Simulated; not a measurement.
# Charge states of S_O in SiO₂

S on an O site (S_O) in SiO₂ (P3₁21), in a supercell of 72 atoms. The energies are r²SCAN results of an electronic-structure code. Formation energies are given with chemical potentials of the pure elements. For O that is the O-rich limit. Other conditions shift all charge states alike, by an amount that depends on the compounds of S too. The solid line is the lowest formation energy, dotted lines continue each charge state, and the slope is the charge.

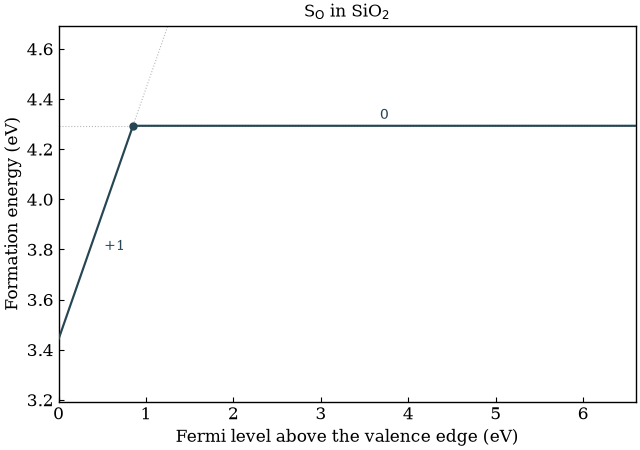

## Exercises

1. Which charge state is the lowest with the Fermi level 1.3 eV above the valence edge, and what does the defect cost there?
2. Where is the level ε(+1/0)?
3. Does it act as a donor or an acceptor when the Fermi level is in the middle of the gap?

## Answers

1. 0, at 4.29 eV.
2. 0.85 eV above the valence edge, which is 5.75 eV below the conduction edge.
3. Neither: it is neutral there.

Charge states from +1 to −1 were run. In charge state −1 carriers would sit in a band of the host, so it is left out. Charged states carry corrections for the periodic images and the potential's zero, of up to 0.55 eV. The gap is 6.60 eV in r²SCAN, as a rule still less than the measured one. S is taken from the pure element. If one of its compounds is more stable under these conditions, the defect costs more, by the same amount in every charge state.

Unless a measurement is named, the values are calculated.

Measured cost of this study's runs, whether or not they are used above, all on 4 threads of Arm Neoverse V2, shared host:

| run | level | formula | atoms | charge | k-mesh | cutoff | runs | wall time |
| --- | --- | --- | --- | --- | --- | --- | --- | --- |
| relaxation of atoms | r2SCAN, spin-polarised | Si24SO47 | 72 | -1 | 1×1×1 | 500 eV | 1 | 5 min |
| relaxation of atoms | r2SCAN | Si24SO47 | 72 | 0 | 1×1×1 | 500 eV | 1 | 2.1 min |
| relaxation of atoms | r2SCAN, spin-polarised | Si24SO47 | 72 | +1 | 1×1×1 | 500 eV | 1 | 5.6 min |
| relaxation of atoms and bands | r2SCAN | SiO2 | 9 | 0 | 2×2×2 | 500 eV | 1 | 61 s |
| SCF and fields at the nuclei, from a saved state | r2SCAN, spin-polarised | Si24SO47 | 72 | -1 | 2×2×2 | 500 eV | 1 | 4.5 min |
| SCF, from a saved state | r2SCAN | Si24SO47 | 72 | 0 | 2×2×2 | 500 eV | 3 | 87 to 89 s each |
| SCF and fields at the nuclei, from a saved state | r2SCAN, spin-polarised | Si24SO47 | 72 | +1 | 2×2×2 | 500 eV | 1 | 3.2 min |
| SCF and bands | r2SCAN | SiO2 | 9 | 0 | 4×4×4 | 500 eV | 1 | 37 s |
| place-levels (post-processing) | r2SCAN | Si24SO47 | 72 | 0 | – | – | 1 | 0.3 s |

Each time is that of one step. Some steps read the files of earlier runs, which need not all be listed here.
